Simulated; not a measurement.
**GaP₂H (quintet): one geometry, many settings**

Aim: run GaP₂H (quintet) at one geometry under a spread of methods and options, and see what each costs and gives.

Program: an electronic-structure code, Gaussian basis. Level of theory: the settings change from run to run. These are calculated values, not measurements.

34 further runs of the same task are left out: 5 for a known fault of the program, 19 that didn't finish, 10 set aside as unsound or not needed.

**1. What is computed**

The geometry is a PBE0/def2-TZVP stationary point (not a proven minimum) of the parent state, kept for this charge and spin. No spin-orbit coupling is included. The filled d shell of Ga may be among the frozen orbitals whatever the setting's name suggests; the logs give the count.

4 atoms, charge 0, spin multiplicity 5.

Atoms are counted from 1 here; the program's logs count them from 0.

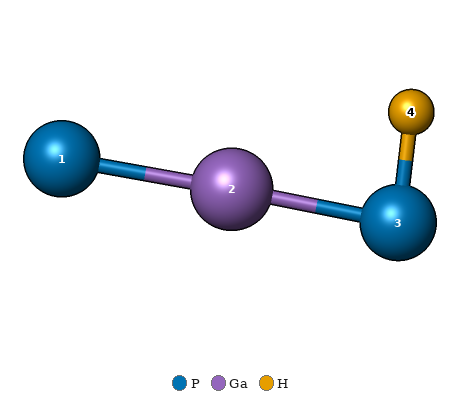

The structure; phosphorus blue, gallium purple, hydrogen amber; atoms are numbered from 1 in the order of the file.

**2. MP2 on ROHF/cc-pVDZ**

in.yaml reads:

```yaml
crystal:
  periodic: [false, false, false]
  atoms:
    - {symbol: P, position_ang: [-0.000018, -0.308452, 2.734017]}
    - {symbol: Ga, position_ang: [0.000037, -0.331123, 0.518198]}
    - {symbol: P, position_ang: [-0.000017, -0.395718, -1.660508]}
    - {symbol: H, position_ang: [-0.000002, 1.035293, -1.591708]}
basis:
  gaussian: {orbitals: cc-pVDZ}
magnetization: {spin_polarized: false, initial_magnetization: 4}
correlation: {method: mp2, electrons: valence}
```

Started as:

```sh
> dft run in.yaml --threads 1 --pin off --events-out ev --progress --plain --max-ram 2393MiB
```

What it wrote:

```text
Functional definition: HF
  name "HF"
  cite "Fock, Z. Phys. 61, 126 (1930) doi:10.1007/BF01340294"
  parent pbe
  exchange = exact_x
  correlation = 0
753 factors; integrals over basis functions are off by at most 1.3e-3 eV
mean field evaluation 1: about -70888.7848 eV, gradient 8.6e0 eV
mean field evaluation 2: about -70888.8050 eV, gradient 8.6e0 eV
mean field evaluation 4: about -70889.4651 eV, gradient 1.7e0 eV
mean field evaluation 8: about -70889.7800 eV, gradient 1.3e0 eV
mean field evaluation 16: about -70889.9937 eV, gradient 3.5e-3 eV
mean field evaluation 32: about -70889.9148 eV, gradient 5.7e-1 eV
mean field evaluation 64: about -70889.9935 eV, gradient 6.1e-2 eV
mean field -70889.99367591 eV, -2605.1592166263 hartree, gradient 2.6e-6 eV, S^2 6.000000; 10 other end points of the search recorded, 0 dependent functions left out
mean field evaluation 96: about -70889.6187 eV, gradient 1.4e0 eV
mean field evaluation 128: about -70890.2268 eV, gradient 1.2e0 eV
mean field evaluation 160: about -70890.0541 eV, gradient 1.0e0 eV
19 core orbitals not correlated: weight in the atoms' cores, before any rotation towards them, 1.000 or more for the frozen orbitals, at most 0.000 for the correlated occupied ones
reference -70889.99367591 eV, -2605.1592166263 hartree; 14, 10 occupied and 35, 39 virtual orbitals, 753 factors
second order -6.48692568 eV of doubles, -0.15367298 eV of singles
Total energy: -70896.63427457 eV, -2605.4032541258 hartree
```

Wall time 13 s (1 thread of Arm Neoverse V1, shared host).

**3. CCSD/cc-pVDZ**

in.yaml, as its differences from that of step 2:

```diff
@@ -9,3 +9,4 @@
   gaussian: {orbitals: cc-pVDZ}
-magnetization: {spin_polarized: false, initial_magnetization: 4}
-correlation: {method: mp2, electrons: valence}
+magnetization: {spin_polarized: true, initial_magnetization: 4}
+hamiltonian: {xc: {name: PBE}}
+correlation: {method: ccsd, electrons: outside_noble_gas}
```

Launched as before.

What it wrote:

```text
Functional definition: PBE
  name "PBE"
  cite "Perdew, Burke & Ernzerhof, Phys. Rev. Lett. 77, 3865 (1996) doi:10.1103/PhysRevLett.77.3865"
  parent pbe
  parameter kappa = 0.804
  parameter beta = 0.06672455060314922
  exchange = pbe_x(kappa = kappa, mu = beta*pi^2/3)
  correlation = pbe_c(beta = beta)
753 factors; integrals over basis functions are off by at most 1.3e-3 eV
mean field evaluation 1: about -70948.4682 eV, gradient 1.2e1 eV
mean field evaluation 2: about -70948.4690 eV, gradient 1.2e1 eV
mean field evaluation 4: about -70949.5386 eV, gradient 4.5e0 eV
mean field evaluation 8: about -70949.7850 eV, gradient 3.1e-1 eV
mean field evaluation 16: about -70949.7848 eV, gradient 2.1e-4 eV
mean field evaluation 32: about -70946.3129 eV, gradient 6.3e0 eV
mean field evaluation 64: about -70949.7762 eV, gradient 2.7e-1 eV
mean field evaluation 96: about -70945.6366 eV, gradient 1.3e1 eV
mean field evaluation 128: about -70948.9343 eV, gradient 1.9e0 eV
mean field -70949.78476033 eV, -2607.3564984507 hartree, gradient 6.1e-6 eV, S^2 6.008424; 10 other end points of the search recorded, 0 dependent functions left out
24 core orbitals not correlated: weight in the atoms' cores, before any rotation towards them, 0.994 or more for the frozen orbitals, at most 0.005 for the correlated occupied ones
reference -70889.24183409 eV, -2605.1315869488 hartree; 9, 5 occupied and 35, 39 virtual orbitals, 753 factors
second order -6.16239844 eV of doubles, -0.36296185 eV of singles
cycle   1  -7.19064016 eV  change   -6.7e-1 eV  update   7.4e-2
cycle   2  -7.42368610 eV  change   -2.3e-1 eV  update   2.9e-2
cycle   3  -7.49099838 eV  change   -6.7e-2 eV  update   1.3e-2
cycle   4  -7.49619534 eV  change   -5.2e-3 eV  update   6.2e-3
cycle   5  -7.49676625 eV  change   -5.7e-4 eV  update   3.6e-3
cycle   6  -7.49684167 eV  change   -7.5e-5 eV  update   2.5e-3
cycle   7  -7.49704191 eV  change   -2.0e-4 eV  update   1.9e-3
cycle   8  -7.49741568 eV  change   -3.7e-4 eV  update   1.7e-3
cycle   9  -7.49759256 eV  change   -1.8e-4 eV  update   1.3e-3
cycle  10  -7.49773301 eV  change   -1.4e-4 eV  update   8.2e-4
cycle  11  -7.49796791 eV  change   -2.3e-4 eV  update   3.8e-4
cycle  12  -7.49795667 eV  change    1.1e-5 eV  update   1.6e-4
cycle  13  -7.49794426 eV  change    1.2e-5 eV  update   7.7e-5
cycle  14  -7.49790554 eV  change    3.9e-5 eV  update   4.5e-5
cycle  15  -7.49789934 eV  change    6.2e-6 eV  update   2.6e-5
cycle  16  -7.49789498 eV  change    4.4e-6 eV  update   1.5e-5
Total energy: -70896.73972907 eV, -2605.4071295072 hartree
```

Run time: 21 s. Hardware: 1 thread of Arm Neoverse V1, shared host.

From the report: ⟨S²⟩ of the determinant 6.008 (pure quintet: 6.00); correlation -7.4979 eV; T1 0.027; largest double amplitude 0.06. The orbitals are Kohn-Sham ones, so correlation energy and T1 don't compare with those on Hartree-Fock orbitals.

**4. MRCISD+Q(8,7)/STO-3G**

in.yaml reads:

```yaml
crystal:
  periodic: [false, false, false]
  atoms:
    - {symbol: P, position_ang: [-0.000018, -0.308452, 2.734017]}
    - {symbol: Ga, position_ang: [0.000037, -0.331123, 0.518198]}
    - {symbol: P, position_ang: [-0.000017, -0.395718, -1.660508]}
    - {symbol: H, position_ang: [-0.000002, 1.035293, -1.591708]}
basis:
  gaussian: {orbitals: STO-3G}
magnetization: {spin_polarized: false, initial_magnetization: 4}
correlation: {method: fic_mrcisd_q, electrons: outside_noble_gas, active_space: {window: {electrons: 8, orbitals: 7}, states: [{multiplicity: 5, weights: [1, 0.5]}, {multiplicity: 7, weights: [1]}], root: 1}}
```

The command is unchanged.

What it wrote:

```text
Functional definition: HF
  name "HF"
  cite "Fock, Z. Phys. 61, 126 (1930) doi:10.1007/BF01340294"
  parent pbe
  exchange = exact_x
  correlation = 0
553 factors; integrals over basis functions are off by at most 4.0e-8 eV
mean field evaluation 1: about -70072.0914 eV, gradient 1.4e1 eV
mean field evaluation 2: about -70072.1197 eV, gradient 1.4e1 eV
mean field evaluation 4: about -70073.8862 eV, gradient 3.1e0 eV
mean field evaluation 8: about -70074.2102 eV, gradient 3.1e-1 eV
mean field evaluation 16: about -70074.2151 eV, gradient 1.4e-2 eV
mean field evaluation 32: about -70073.9533 eV, gradient 6.0e0 eV
mean field evaluation 64: about -70077.5354 eV, gradient 5.7e-6 eV
mean field evaluation 96: about -70077.8845 eV, gradient 8.4e-1 eV
mean field evaluation 128: about -70076.4049 eV, gradient 4.2e0 eV
mean field evaluation 160: about -70077.5518 eV, gradient 3.3e-3 eV
mean field evaluation 192: about -70077.4585 eV, gradient 1.5e0 eV
mean field evaluation 224: about -70078.0338 eV, gradient 1.3e-1 eV
mean field evaluation 256: about -70074.0325 eV, gradient 3.2e0 eV
mean field -70078.03473254 eV, -2575.3202758227 hartree, gradient 2.3e-6 eV, S^2 6.000000; 22 other end points of the search recorded, 0 dependent functions left out
reference -70078.03473254 eV, -2575.3202758227 hartree; 33, 29 occupied and 4, 8 virtual orbitals, 553 factors
state -70079.40733744 eV, -2575.3707181227 hartree
state -70079.40414158 eV, -2575.3706006769 hartree
contracted CI cycle   1: correlation 0.00000000 eV, 0.0000000000 hartree, residual 7.90e0 eV
contracted CI cycle   2: correlation -2.01841800 eV, -0.0741754934 hartree, residual 1.66e0 eV
contracted CI cycle   3: correlation -2.11585820 eV, -0.0777563547 hartree, residual 4.86e-1 eV
contracted CI cycle   4: correlation -2.12388287 eV, -0.0780512558 hartree, residual 1.62e-1 eV
contracted CI cycle   5: correlation -2.12495129 eV, -0.0780905196 hartree, residual 5.85e-2 eV
contracted CI cycle   6: correlation -2.12509017 eV, -0.0780956234 hartree, residual 2.37e-2 eV
contracted CI cycle   7: correlation -2.12511484 eV, -0.0780965300 hartree, residual 9.37e-3 eV
contracted CI cycle   8: correlation -2.12511880 eV, -0.0780966755 hartree, residual 4.04e-3 eV
contracted CI cycle   9: correlation -2.12511942 eV, -0.0780966983 hartree, residual 1.50e-3 eV
state -70079.40733744 eV, -2575.3707181227 hartree; corrected -70081.72021658 eV, -2575.4557148632 hartree
contracted CI cycle   1: correlation 0.00000000 eV, 0.0000000000 hartree, residual 7.90e0 eV
contracted CI cycle   2: correlation -2.01897787 eV, -0.0741960682 hartree, residual 1.65e0 eV
contracted CI cycle   3: correlation -2.11626874 eV, -0.0777714417 hartree, residual 4.85e-1 eV
contracted CI cycle   4: correlation -2.12426518 eV, -0.0780653053 hartree, residual 1.61e-1 eV
contracted CI cycle   5: correlation -2.12532529 eV, -0.0781042639 hartree, residual 5.82e-2 eV
contracted CI cycle   6: correlation -2.12546293 eV, -0.0781093220 hartree, residual 2.35e-2 eV
contracted CI cycle   7: correlation -2.12548741 eV, -0.0781102216 hartree, residual 9.35e-3 eV
contracted CI cycle   8: correlation -2.12549137 eV, -0.0781103670 hartree, residual 4.04e-3 eV
contracted CI cycle   9: correlation -2.12549199 eV, -0.0781103898 hartree, residual 1.50e-3 eV
state -70079.40414158 eV, -2575.3706006769 hartree; corrected -70081.71741497 eV, -2575.4556119058 hartree
state -70077.17894952 eV, -2575.2888263770 hartree
contracted CI cycle   1: correlation 0.00000000 eV, 0.0000000000 hartree, residual 7.11e0 eV
contracted CI cycle   2: correlation -1.77951637 eV, -0.0653960205 hartree, residual 1.28e0 eV
contracted CI cycle   3: correlation -1.85247768 eV, -0.0680772989 hartree, residual 4.16e-1 eV
contracted CI cycle   4: correlation -1.86019576 eV, -0.0683609332 hartree, residual 1.87e-1 eV
contracted CI cycle   5: correlation -1.86169756 eV, -0.0684161233 hartree, residual 7.15e-2 eV
contracted CI cycle   6: correlation -1.86191754 eV, -0.0684242077 hartree, residual 2.79e-2 eV
contracted CI cycle   7: correlation -1.86195261 eV, -0.0684254965 hartree, residual 1.23e-2 eV
contracted CI cycle   8: correlation -1.86195913 eV, -0.0684257361 hartree, residual 5.04e-3 eV
contracted CI cycle   9: correlation -1.86196022 eV, -0.0684257762 hartree, residual 2.61e-3 eV
contracted CI cycle  10: correlation -1.86196047 eV, -0.0684257853 hartree, residual 9.49e-4 eV
state -70077.17894952 eV, -2575.2888263770 hartree; corrected -70079.21858375 eV, -2575.3637815525 hartree
state -70079.45075376 eV, -2575.3723136429 hartree
state -70078.35581392 eV, -2575.3320753461 hartree
contracted CI cycle   1: correlation 0.00000000 eV, 0.0000000000 hartree, residual 7.84e0 eV
contracted CI cycle   2: correlation -1.98267692 eV, -0.0728620330 hartree, residual 1.71e0 eV
contracted CI cycle   3: correlation -2.08369240 eV, -0.0765742833 hartree, residual 5.12e-1 eV
contracted CI cycle   4: correlation -2.09203745 eV, -0.0768809583 hartree, residual 1.66e-1 eV
contracted CI cycle   5: correlation -2.09306119 eV, -0.0769185800 hartree, residual 5.25e-2 eV
contracted CI cycle   6: correlation -2.09316227 eV, -0.0769222948 hartree, residual 1.97e-2 eV
contracted CI cycle   7: correlation -2.09317861 eV, -0.0769228950 hartree, residual 7.98e-3 eV
contracted CI cycle   8: correlation -2.09318167 eV, -0.0769230077 hartree, residual 3.76e-3 eV
contracted CI cycle   9: correlation -2.09318221 eV, -0.0769230275 hartree, residual 1.52e-3 eV
state -70079.45075376 eV, -2575.3723136429 hartree; corrected -70081.72542362 eV, -2575.4559062185 hartree
contracted CI cycle   1: correlation 0.00000000 eV, 0.0000000000 hartree, residual 7.55e0 eV
contracted CI cycle   2: correlation -1.88254222 eV, -0.0691821505 hartree, residual 1.61e0 eV
contracted CI cycle   3: correlation -1.97945746 eV, -0.0727437198 hartree, residual 4.94e-1 eV
contracted CI cycle   4: correlation -1.98812036 eV, -0.0730620758 hartree, residual 1.73e-1 eV
contracted CI cycle   5: correlation -1.98930351 eV, -0.0731055556 hartree, residual 5.65e-2 eV
contracted CI cycle   6: correlation -1.98942303 eV, -0.0731099480 hartree, residual 2.04e-2 eV
contracted CI cycle   7: correlation -1.98943821 eV, -0.0731105058 hartree, residual 7.28e-3 eV
contracted CI cycle   8: correlation -1.98944027 eV, -0.0731105813 hartree, residual 2.93e-3 eV
contracted CI cycle   9: correlation -1.98944058 eV, -0.0731105927 hartree, residual 9.89e-4 eV
state -70078.35581392 eV, -2575.3320753461 hartree; corrected -70080.52032681 eV, -2575.4116197275 hartree
state -70077.17957653 eV, -2575.2888494192 hartree
contracted CI cycle   1: correlation 0.00000000 eV, 0.0000000000 hartree, residual 7.11e0 eV
contracted CI cycle   2: correlation -1.76213302 eV, -0.0647571942 hartree, residual 1.44e0 eV
contracted CI cycle   3: correlation -1.84836583 eV, -0.0679261914 hartree, residual 4.57e-1 eV
contracted CI cycle   4: correlation -1.85702809 eV, -0.0682445237 hartree, residual 1.82e-1 eV
contracted CI cycle   5: correlation -1.85843569 eV, -0.0682962518 hartree, residual 7.02e-2 eV
contracted CI cycle   6: correlation -1.85864163 eV, -0.0683038201 hartree, residual 2.74e-2 eV
contracted CI cycle   7: correlation -1.85867265 eV, -0.0683049600 hartree, residual 1.18e-2 eV
contracted CI cycle   8: correlation -1.85867840 eV, -0.0683051715 hartree, residual 4.78e-3 eV
contracted CI cycle   9: correlation -1.85867931 eV, -0.0683052047 hartree, residual 2.33e-3 eV
contracted CI cycle  10: correlation -1.85867951 eV, -0.0683052122 hartree, residual 8.98e-4 eV
state -70077.17957653 eV, -2575.2888494192 hartree; corrected -70079.21422355 eV, -2575.3636213178 hartree
state -70079.40733744 eV, -2575.3707181227 hartree; corrected -70081.72021658 eV, -2575.4557148632 hartree
state -70079.40414158 eV, -2575.3706006769 hartree; corrected -70081.71741497 eV, -2575.4556119058 hartree
state -70077.17894952 eV, -2575.2888263770 hartree; corrected -70079.21858375 eV, -2575.3637815525 hartree
1 active orbitals were swapped for others, from the solution at -70078.32329490 eV, -2575.3308802940 hartree to that at -70078.51534310 eV, -2575.3379379352 hartree; typed "places" are swapped only where nearly empty or full, and so, without "given_window_search", are "orbital_numbers", "shells" and a window whose orbitals a file names under [Active]
Total energy: -70081.71741497 eV, -2575.4556119058 hartree
```

It took 20 s on 1 thread of Arm Neoverse V1, shared host.

From the report: 147 determinants; active occupations (of the averaged states) 1.60, 1.42, 1.40, 1.04, 1.00, 0.96, 0.58.

**5. HF/cc-pVDZ**

in.yaml reads:

```yaml
crystal:
  periodic: [false, false, false]
  atoms:
    - {symbol: P, position_ang: [-0.000018, -0.308452, 2.734017]}
    - {symbol: Ga, position_ang: [0.000037, -0.331123, 0.518198]}
    - {symbol: P, position_ang: [-0.000017, -0.395718, -1.660508]}
    - {symbol: H, position_ang: [-0.000002, 1.035293, -1.591708]}
basis:
  gaussian: {orbitals: cc-pVDZ, point_charges: [{charge: -0.50, position_ang: [2.866, 0.334, 0.473]}]}
magnetization: {spin_polarized: true, initial_magnetization: 4}
hamiltonian: {xc: hf}
output: {forces: true, orbitals: {seedname: orbitals}}
```

Launched as before.

What it wrote:

```text
Functional definition: HF
  name "HF"
  cite "Fock, Z. Phys. 61, 126 (1930) doi:10.1007/BF01340294"
  parent pbe
  exchange = exact_x
  correlation = 0
753 factors; integrals over basis functions are off by at most 1.3e-3 eV
mean field evaluation 1: about -70889.1860 eV, gradient 8.5e0 eV
mean field evaluation 2: about -70889.2087 eV, gradient 8.5e0 eV
mean field evaluation 4: about -70890.1633 eV, gradient 1.7e0 eV
mean field evaluation 8: about -70890.5543 eV, gradient 5.3e-1 eV
mean field evaluation 16: about -70890.6813 eV, gradient 1.3e0 eV
mean field evaluation 32: about -70890.6117 eV, gradient 3.9e-1 eV
mean field evaluation 64: about -70890.6424 eV, gradient 2.1e-1 eV
mean field evaluation 96: about -70890.4808 eV, gradient 9.3e-1 eV
mean field evaluation 128: about -70890.4007 eV, gradient 1.2e0 eV
mean field evaluation 160: about -70889.6486 eV, gradient 3.7e0 eV
mean field evaluation 192: about -70890.6998 eV, gradient 2.5e-1 eV
mean field evaluation 224: about -70890.5712 eV, gradient 2.4e0 eV
mean field -70890.70847540 eV, -2605.1854850231 hartree, gradient 6.2e-6 eV, S^2 6.032928; 3 other end points of the search recorded, 0 dependent functions left out
the calculation of the forces begins
reference -70890.70847540 eV, -2605.1854850231 hartree; 33, 29 occupied and 35, 39 virtual orbitals, 753 factors
Total energy: -70890.70847540 eV, -2605.1854850231 hartree
Atom 0 at    -0.000018    -0.308452     2.734017 Å, force     0.275688    -0.783325     2.540708 eV/Å
Atom 1 at     0.000037    -0.331123     0.518198 Å, force    -0.118023     1.562212     0.365973 eV/Å
Atom 2 at    -0.000017    -0.395718    -1.660508 Å, force     0.330202    -0.285402    -2.498646 eV/Å
Atom 3 at    -0.000002     1.035293    -1.591708 Å, force    -0.051737    -0.362316    -0.415125 eV/Å
Dipole moment:     0.333041    -0.068572    -0.022081 e Å
```

Wall time 9.5 s (1 thread of Arm Neoverse V1, shared host).

From the report: ⟨S²⟩ of the determinant 6.033 (pure quintet: 6.00).

**6. NEVPT2(12,8)/STO-3G**

in.yaml reads:

```yaml
crystal:
  periodic: [false, false, false]
  atoms:
    - {symbol: P, position_ang: [-0.000018, -0.308452, 2.734017]}
    - {symbol: Ga, position_ang: [0.000037, -0.331123, 0.518198]}
    - {symbol: P, position_ang: [-0.000017, -0.395718, -1.660508]}
    - {symbol: H, position_ang: [-0.000002, 1.035293, -1.591708]}
basis:
  gaussian: {orbitals: STO-3G}
magnetization: {spin_polarized: false, initial_magnetization: 4}
hamiltonian: {pseudopotentials: {relativity: none}}
correlation: {method: sc_nevpt2, electrons: outside_noble_gas, active_space: {window: {electrons: 12, orbitals: 8}}}
```

Launched as before.

What it wrote:

```text
Functional definition: HF
  name "HF"
  cite "Fock, Z. Phys. 61, 126 (1930) doi:10.1007/BF01340294"
  parent pbe
  exchange = exact_x
  correlation = 0
382 factors; integrals over basis functions are off by at most 2.9e-5 eV
mean field evaluation 1: about -70072.0920 eV, gradient 1.4e1 eV
mean field evaluation 2: about -70072.1184 eV, gradient 1.4e1 eV
mean field evaluation 4: about -70073.8859 eV, gradient 3.1e0 eV
mean field evaluation 8: about -70074.2100 eV, gradient 3.1e-1 eV
mean field evaluation 16: about -70074.2149 eV, gradient 1.3e-2 eV
mean field evaluation 32: about -70073.9532 eV, gradient 6.0e0 eV
mean field evaluation 64: about -70074.0777 eV, gradient 1.6e0 eV
mean field evaluation 96: about -70077.9700 eV, gradient 4.7e-1 eV
mean field evaluation 128: about -70076.4048 eV, gradient 4.2e0 eV
mean field evaluation 160: about -70077.3882 eV, gradient 8.5e-1 eV
mean field evaluation 192: about -70075.1200 eV, gradient 1.0e1 eV
mean field evaluation 224: about -70078.0345 eV, gradient 3.9e-2 eV
mean field evaluation 256: about -70077.2700 eV, gradient 1.5e0 eV
mean field -70078.03459195 eV, -2575.3202706561 hartree, gradient 2.5e-6 eV, S^2 6.000000; 22 other end points of the search recorded, 0 dependent functions left out
reference -70078.03459195 eV, -2575.3202706561 hartree; 33, 29 occupied and 4, 8 virtual orbitals, 382 factors
state -70078.05282015 eV, -2575.3209405302 hartree
state -70078.05282015 eV, -2575.3209405302 hartree; corrected -70080.04702984 eV, -2575.3942263848 hartree
state -70074.24516057 eV, -2575.1810116215 hartree
state -70074.24516057 eV, -2575.1810116215 hartree; corrected -70076.05836893 eV, -2575.2476457998 hartree
state -70078.05282015 eV, -2575.3209405302 hartree; corrected -70080.04702984 eV, -2575.3942263848 hartree
WARN: 2 active orbitals are nearly empty or full. The corrections depend on them more than the energy does, and are more stable in an active space without them
Total energy: -70080.04702984 eV, -2575.3942263848 hartree
```

Run time: 13 s. Hardware: 1 thread of Arm Neoverse V1, shared host.

From the report: 70 determinants; active occupations 2.00, 2.00, 2.00, 2.00, 1.00, 1.00, 1.00, 1.00. The report marks this result as in doubt.

(Continued in part 2 of 2.)
